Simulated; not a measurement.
# V_F in ScOF: formation energy and charge states

An F vacancy (V_F) in ScOF (P2₁/c), in a supercell of 48 atoms. The total energies were computed with r²SCAN. Formation energies are given with chemical potentials of the pure elements. For F this is the F-rich limit, where the defect costs the most; other conditions shift all charge states alike. The solid line is the lowest formation energy, dotted lines continue each charge state, and the slope is the charge.

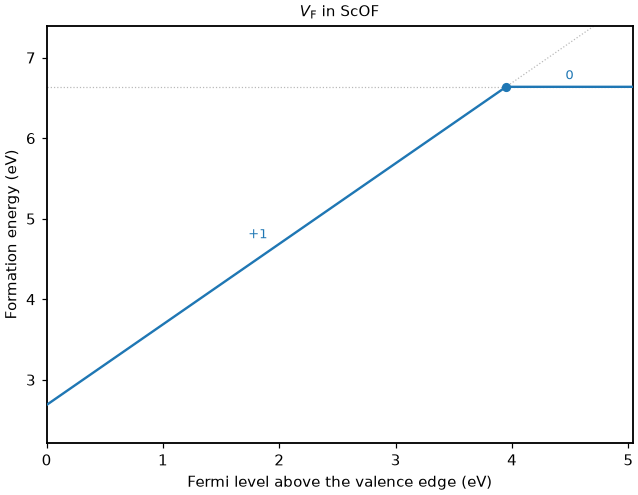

From the valence edge to the conduction edge the lowest charge state goes +1 → 0. The transition level is ε(+1/0) = 3.95 eV, counted from the valence edge.

| charge state | formation energy at the valence edge (eV) | at the conduction edge (eV) |
| --- | --- | --- |
| +1 | 2.69 | 7.73 |
| 0 | 6.64 | 6.64 |

Charge states from +1 to 0 were run. Charged states carry corrections for the periodic images and the potential's zero, of up to 0.03 eV. The gap is 5.04 eV in r²SCAN, as a rule still less than the measured one. The host's structure is taken as given; whether ScOF has it at room conditions isn't tested.

Measured cost of this study's runs, whether or not they are used above, all on 4 threads of Intel Xeon Platinum 8259CL at 2.50GHz (Skylake/Cascade Lake), shared host:

| run | level | formula | atoms | charge | k-mesh | cutoff | runs | wall time |
| --- | --- | --- | --- | --- | --- | --- | --- | --- |
| cell relaxation | r2SCAN | ScOF | 12 | 0 | 6×6×6 | 500 eV | 1 | 86 s |
| SCF | r2SCAN | ScOF | 12 | 0 | 6×6×6 | 500 eV | 1 | 15 s |
| SCF | r2SCAN | ScOF | 48 | 0 | 1×1×1 | 500 eV | 2 | 5.5 to 9 s each |
| relaxation of atoms | r2SCAN | ScOF | 48 | 0 | 1×1×1 | 500 eV | 3 | 19 to 26 s each |
| relaxation of atoms | r2SCAN | Sc16O16F15 | 47 | +1 | 1×1×1 | 500 eV | 1 | 36 s |
| relaxation of atoms | r2SCAN, spin-polarised | Sc16O16F15 | 47 | 0 | 1×1×1 | 500 eV | 1 | 1.7 min |
| SCF, from a saved state | r2SCAN | Sc16O16F15 | 47 | +1 | 1×1×1 | 500 eV | 1 | 6.2 s |
| SCF, from a saved state | r2SCAN, spin-polarised | Sc16O16F15 | 47 | 0 | 1×1×1 | 500 eV | 1 | 24 s |
| SCF and fields at the nuclei, from a saved state | r2SCAN, spin-polarised | Sc16O16F15 | 47 | 0 | 1×1×1 | 500 eV | 1 | 21 s |
| SCF and bands | r2SCAN | ScOF | 12 | 0 | 6×6×6 | 500 eV | 1 | 49 s |
| place-levels (post-processing) | r2SCAN | Sc16O16F15 | 47 | 0 | – | – | 1 | 0.26 s |

Each time is that of one step. Some steps read the files of earlier runs, which need not all be listed here.
